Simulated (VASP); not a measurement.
# The defect H_Cl in a supercell of LiCl (Fm-3m), part 9 of 9

Aim: the formation energy and local structure of the defect H_Cl in LiCl (Fm-3m). The start is a computed cell from the Materials Project.

VASP 6.6.1, plane waves and PAW; the level of theory is named at each step.

So far. Step 11 (Going on with the relaxation): The run ended after 7 ionic steps, 0.140 eV below its first step, once the forces on the free atoms met EDIFFG = -0.03. Step 11 (Going on with the relaxation): The 6 first neighbours (Li) lie 2.54 Å from the site in the perfect crystal and 2.80 Å on average after the relaxation (+10.1 %).

## Step 12: One level near or in the gap

Level of this step: PBEsol, spin-polarised, with small moments to start from; plane waves and PAW (Li, Cl, H) (VASP).

Band 105 lies 2.13 eV above the host's valence-band top and is empty at this k-point in one spin channel (the density written holds both); by the alignment of the summary it is the level farthest from both edges.

The input, INCAR:

```
SYSTEM = Li27HCl26
PREC = Normal
ENCUT = 300
EDIFF = 1E-05
NELM = 120
ISMEAR = 0
SIGMA = 0.05
LREAL = Auto
ALGO = Fast
GGA = PS
NELECT = 209
ISPIN = 2
MAGMOM = 0 0 0 0 0 0 0 0 0 0 0 0 0 0 0 0 0 0 0 0 0 0 0.6 0.6 0 0.6 0 0 0 0 0 0 0 0 0 0 0 0 0 0 0 0 0 0 0 0 0 0 0 0 0 0 0 0.6
LWAVE = .FALSE.
LCHARG = .FALSE.
ISYM = 0
ISTART = 1
LPARD = .TRUE.
IBAND = 105
KPUSE = 1
LSEPB = .FALSE.
LSEPK = .FALSE.
NBANDS = 133
```

The input, POSCAR:

```
Li27HCl26
1.0
    0.0000000000      7.6181400852      7.6181400852
    7.6181400852      0.0000000000      7.6181400852
    7.6181400852      7.6181400852      0.0000000000
Li Cl H
27 26 1
Direct
    0.9992897154      0.0002355274      0.0002493386
    0.9996879715      0.0003192063      0.3334591708
    0.9998606191      0.0001440308      0.6665064453
    0.0001135838      0.3332424423      0.9998583620
    0.0006659316      0.3328591552      0.3333929531
    0.9995334441      0.3332750842      0.6667838386
    0.0003327615      0.6666554583      0.9996615013
    0.9996482729      0.6666183168      0.3333895215
    0.9997009780      0.6667546167      0.6669659080
    0.3333944201      0.9997444616      0.0002641253
    0.3333472170      0.0001422921      0.3331831819
    0.3335172420      0.9998455254      0.6664835581
    0.3327949764      0.3331804140      0.0007338678
    0.3330688593      0.3330161990      0.3330016903
    0.3163348420      0.3164057479      0.6833199704
    0.3332089252      0.6667707888      0.0000496786
    0.3160421363      0.6833286120      0.3168691842
    0.3168916733      0.6834394688      0.6834263983
    0.6666147684      0.9997514243      0.0003213372
    0.6668180099      0.9999622811      0.3331578198
    0.6669629575      0.9994528329      0.6666662776
    0.6669437957      0.3330854653      0.0000830094
    0.6832091880      0.3168418635      0.3161812364
    0.6829090026      0.3163070342      0.6840354533
    0.6667208112      0.6671533608      0.9990940814
    0.6837496342      0.6830680340      0.3163448645
    0.6670714568      0.6669147454      0.6667423962
    0.1661437340      0.1659222017      0.1664887425
    0.1661450204      0.1658644346      0.5014529734
    0.1630859832      0.1633236177      0.8366847500
    0.1659301277      0.5013539838      0.1662533302
    0.1720540580      0.4998719577      0.5000793398
    0.1727967589      0.4999003875      0.8272405083
    0.1629580745      0.8366841344      0.1637008643
    0.1724981259      0.8274072568      0.5001310338
    0.1634468826      0.8364983330      0.8363027705
    0.5014172854      0.1659180669      0.1662563788
    0.4997828214      0.1725773901      0.4999030093
    0.4995246385      0.1723164890      0.8277584771
    0.4995012309      0.5003263209      0.1724000971
    0.4998532125      0.5000442939      0.8278500558
    0.4998306194      0.8271740719      0.1726704025
    0.5003370440      0.8272968483      0.4998392769
    0.4986663050      0.8339605244      0.8335766182
    0.8359466453      0.1638472492      0.1638525039
    0.8269267186      0.1728709775      0.5000924429
    0.8359207713      0.1636075508      0.8364897822
    0.8277832951      0.4999361291      0.1720332732
    0.8272312051      0.4997079211      0.5002543899
    0.8338820765      0.4986572083      0.8336622654
    0.8361034334      0.8362541736      0.1637119386
    0.8339027585      0.8339040179      0.4984825521
    0.8339079167      0.8339548356      0.8336195369
    0.5030632634      0.4966127655      0.5005261066
```

The input, KPOINTS:

```
Automatic mesh
0
Gamma
2 2 2
0 0 0
```

Potentials, in the order of the species: Li, Cl and H (PBE family, release 64).

The WAVECAR or CHGCAR of an earlier step is read.

The run is started by

```console
$ mpirun -np 4 vasp_std
```

The log of the run:

```text
[banner, memory and clock lines left out]
running    4 mpi-ranks, on    1 nodes
 distrk:  each k-point on    4 cores,    1 groups
 distr:  one band on    1 cores,    4 groups

 POSCAR found type information on POSCAR LiClH
 POSCAR found :  3 types and      54 ions
|                                                                             |
|               ----> ADVICE to this user running VASP <----                  |
|                                                                             |
|     You enforced a specific xc type in the INCAR file but a different       |
|     [... a line on the potential file left out ...]
|     I HOPE YOU KNOW WHAT YOU ARE DOING!                                     |
|                                                                             |

 LDA part: xc-table for (Slater+PW92), standard interpolation
|                                                                             |
|           W    W    AA    RRRRR   N    N  II  N    N   GGGG   !!!           |
|           W    W   A  A   R    R  NN   N  II  NN   N  G    G  !!!           |
|           W    W  A    A  R    R  N N  N  II  N N  N  G       !!!           |
|           W WW W  AAAAAA  RRRRR   N  N N  II  N  N N  G  GGG   !            |
|           WW  WW  A    A  R   R   N   NN  II  N   NN  G    G                |
|           W    W  A    A  R    R  N    N  II  N    N   GGGG   !!!           |
|                                                                             |
|     The number of bands has been changed from the values supplied in        |
|     The orbitals not found in the WAVECAR file will be initialized with     |
|     random numbers, which is usually adequate. For correlated               |
|     calculations, however, you should redo the groundstate calculation.     |
|     I found NBANDS = 133. Now, NBANDS = 136.                                |
|                                                                             |

 found WAVECAR, reading the header
  number of bands has changed, file:   133 present:   136
  trying to continue reading WAVECAR, but it might fail
 POSCAR, INCAR and KPOINTS ok, starting setup
 FFT: planning ... GRIDC
 FFT: planning ... GRID_SOFT
 FFT: planning ... GRID
 reading WAVECAR
 random initialization beyond band          133
 the WAVECAR file was read successfully
Calculating partial charge density.
NBMOD not found, set to   1
Use   1 KPOINTS:           1

*****************************************************
* Parameters from pardens
*****************************************************

NBMOD is set to   1
Selected bands:   105
Selected     1 kpoints to calculate charge density.
Selected k-points:     1
Calculating partial charge density only with a part of the kpoint set.
This may change the weights of the k-points.
So I hope you know, what you are doing.
k-point no.    1; bands inside the range    1
 105
Finished calculating partial charge density.
VASP will stop now.
```

The job ended after 12 s (4 MPI ranks of AMD EPYC 7R43, shared host; 44 s of CPU time).

Parts of OUTCAR (step 12):

```text
NELECT = 209

 ion  position               nearest neighbor table
   1  0.999  0.000  0.000-  30 2.49  34 2.49  47 2.49  51 2.49  45 2.49  36 2.50
   2  1.000  0.000  0.333-  28 2.53  52 2.53  45 2.54  34 2.54  46 2.58  35 2.59
   3  1.000  0.000  0.667-  29 2.53  53 2.53  36 2.54  47 2.54  35 2.58  46 2.59
   4  0.000  0.333  1.000-  50 2.53  28 2.53  30 2.54  45 2.54  48 2.58  33 2.59
   5  0.001  0.333  0.333-  29 2.54  31 2.54  49 2.54  28 2.54  46 2.54  48 2.55
   6  1.000  0.333  0.667-  50 2.53  29 2.53  47 2.54  30 2.54  49 2.58  32 2.58
   7  0.000  0.667  1.000-  31 2.53  53 2.53  36 2.54  51 2.54  33 2.58  48 2.58
   8  1.000  0.667  0.333-  52 2.53  31 2.53  51 2.54  34 2.54  32 2.58  49 2.59
   9  1.000  0.667  0.667-  33 2.54  35 2.54  53 2.54  32 2.54  50 2.54  52 2.55
  10  0.333  1.000  0.000-  28 2.53  44 2.53  34 2.54  30 2.54  39 2.58  42 2.58
  11  0.333  0.000  0.333-  42 2.54  35 2.54  43 2.54  37 2.54  28 2.54  29 2.54
  12  0.334  1.000  0.666-  44 2.53  29 2.53  36 2.54  30 2.54  38 2.58  43 2.58
  13  0.333  0.333  0.001-  33 2.54  31 2.54  28 2.54  39 2.54  41 2.54  37 2.55
  14  0.333  0.333  0.333-  38 2.54  37 2.54  40 2.54  31 2.54  32 2.54  29 2.55
  15  0.316  0.316  0.683-  30 2.33  38 2.51  33 2.51  32 2.51  39 2.51
  16  0.333  0.667  0.000-  44 2.53  31 2.53  36 2.54  34 2.54  40 2.58  41 2.58
  17  0.316  0.683  0.317-  34 2.33  35 2.51  40 2.51  32 2.51  42 2.51
  18  0.317  0.683  0.683-  36 2.33  41 2.51  43 2.51  33 2.51  35 2.51
  19  0.667  1.000  0.000-  37 2.53  53 2.53  51 2.54  47 2.54  42 2.59  39 2.59
  20  0.667  1.000  0.333-  37 2.53  52 2.53  45 2.54  51 2.54  43 2.58  38 2.59
  21  0.667  0.999  0.667-  46 2.54  52 2.54  44 2.54  53 2.54  38 2.54  39 2.54
  22  0.667  0.333  0.000-  50 2.53  37 2.53  45 2.54  47 2.54  41 2.59  40 2.59
  23  0.683  0.317  0.316-  45 2.33  40 2.51  48 2.51  46 2.51  38 2.51
  24  0.683  0.316  0.684-  47 2.33  39 2.51  46 2.51  41 2.51  49 2.51
  25  0.667  0.667  0.999-  44 2.54  42 2.54  50 2.54  53 2.54  48 2.55  40 2.55
[...]
53  0.834  0.834  0.834-   3 2.53   7 2.53  19 2.53   9 2.54  21 2.54  25 2.54
  54  0.503  0.497  0.501-

   k-points           NKPTS =      8   k-points in BZ     NKDIM =      8   number of bands    NBANDS=    136

[... 4 parts as in an earlier step ...]

[... 1 further part left out ...]
```

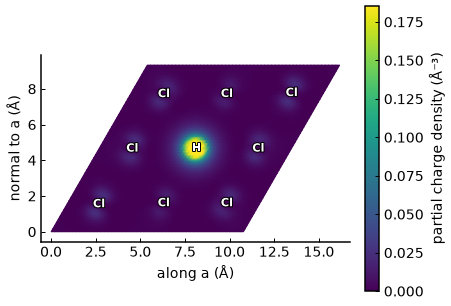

Partial charge density in the ac plane at fractional y = 0.500, through the centre, with atoms of Cl and H within 0.45 Å of it. It is the smooth field of the valence electrons, not physical close to the nuclei.

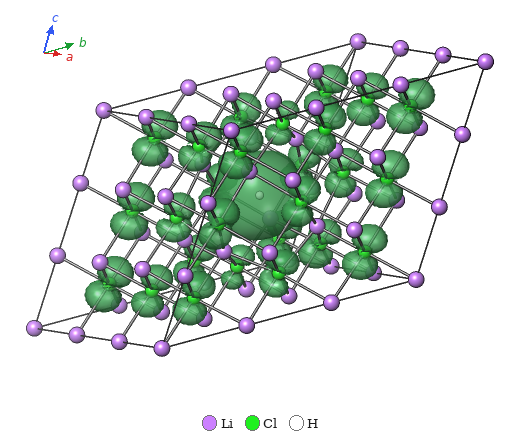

Surface of partial charge density = 0.0056 Å⁻³, which holds about 70 % of the integral of its size. Bonds to atoms that aren't drawn are left out.

## Step 13: Putting the energies together

This step: point defect, PBEsol; plane waves and PAW (VASP 6.6.1).

Derived from the runs above.

Numbers from this step:

- formation energy of the neutral defect: 3.423 eV
- gap of the host: 6.303 eV
- dielectric constant in the correction: 11.60
- host formation enthalpy: -1.878 eV/atom

Formation energy by charge state (Cl from its element, H from its element; gap 6.30 eV):

```csv
charge,at valence top (eV),at conduction bottom (eV),correction included (eV)
0,3.42,3.42,0.00
−1,9.69,3.39,0.13
+1,2.44,8.74,0.13
```

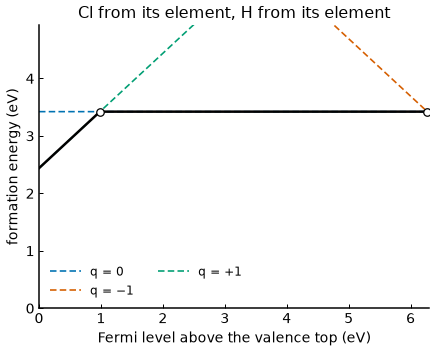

Formation energy against Fermi level; the thick line follows the lowest charge state and circles mark the transition levels.

Levels and occupations at the first k-point; a full level shows 1, which is two electrons in a run without spin and one in a spin channel. The single-particle levels (eV, zero at the valence-band top of the host):

```csv
,conduction bottom,valence top
q = 0,6.30,0.00
q = -1,6.30,0.00
q = +1,6.30,0.00
```

```csv
,spin,occupation,energy (eV)
q = 0,,1,0.72
q = +1,down,0,2.13
```

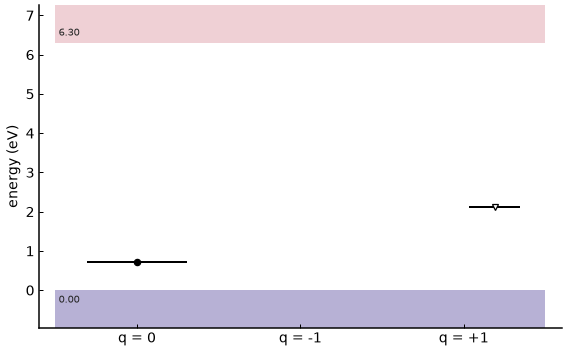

Single-particle levels. Shaded: valence and conduction bands. Filled marks are occupied levels, open marks empty ones.

The formation energy is the energy of the relaxed defect cell less that of the perfect cell, with each removed atom booked to its reference and each added atom taken from it. For charge q, q times the Fermi level (the perfect cell's valence-band top plus E_F) and an image-charge term are added.

References, in eV an atom: Cl -1.909 (Cl2 molecule), H -3.238 (H2 molecule) and Li -1.961 (crystal Im-3m). They were run at the supercell's cutoff and functional, without U, and count both elements from their own phases.

By charge state:

```csv
charge,"formation energy, Fermi level at the valence-band top (eV)",of which image charge (eV),shift of the far core potentials (eV),moment (μB),largest move from the displaced start (Å)
-1,9.692,0.130,-0.202,0.90,0.33
0,3.423,0.000,-0.181,no spin,0.17
+1,2.438,0.130,-0.108,1.00,0.30
```

The image-charge term is the point-charge Madelung energy over a dielectric constant of 11.60 (electrons and ions), scaled by 1 − (1 − 1/ε)/3. The potential shift aligns the single-particle levels and is not added to the energies; levels within 0.4 eV of an edge, or in cells whose shift exceeds 0.2 eV, are left out, since at this cell size they may be band states; some may be the defect's own. The shift reaches 0.20 eV here; since it is left out, levels between charges can be wrong by as much, and with them the order of the charges.

Levels between neighbouring charges run, above the valence-band top: (0/-1) at 6.27 eV and (+1/0) at 0.98 eV. The gap of the perfect cell on its mesh is 6.30 eV; a level outside it means that one of its two charges is never the lower one for a Fermi level in the gap.

## Step 14: What came out

```
formation energy at charge -1 : 9.692 eV
formation energy at charge 0  : 3.423 eV
formation energy at charge +1 : 2.438 eV
gap of the host               : 6.30 eV
host formation enthalpy       : -1.88 eV/atom
```

What this shows: The defect H_Cl costs 9.69 eV at charge -1, 3.42 eV at charge 0 and 2.44 eV at charge +1 with the Fermi level at the valence-band top, with every exchanged atom at the energy of its element. At charge 0: The 6 first neighbours (Li) lie 2.54 Å from the site in the perfect crystal and 2.39 Å on average after the relaxation (-5.8 %). At charge -1: The 6 first neighbours (Li) lie 2.54 Å from the site in the perfect crystal and 2.24 Å on average after the relaxation (-11.9 %). At charge +1: The 6 first neighbours (Li) lie 2.54 Å from the site in the perfect crystal and 2.80 Å on average after the relaxation (+10.1 %). With the Fermi level at the valence-band top the lowest of the charge states run is +1, and at the conduction-band bottom -1. Semilocal functionals make the gap too small, so transition levels near the band edges are uncertain. The supercell of 54 atoms is small, so interactions between images remain.

[Lines on the potential files, build, host, timing and source positions are cut from VASP's logs without a mark.]

[Logs are printed without paths, hosts, clocks, repeated set-up lines and the standing remarks that a program may print on its own settings, such as how far it seeks lower states.]

[Hosts, paths, dates, database ids (printed as entryN), source tags and the programs' standing remarks are cut or masked in the printed files.]

[Runs that stopped without an error message from VASP are left out.]

[In band tables of VASP the shares of atoms and orbitals are scaled to a sum of 1 inside the atoms' spheres.]
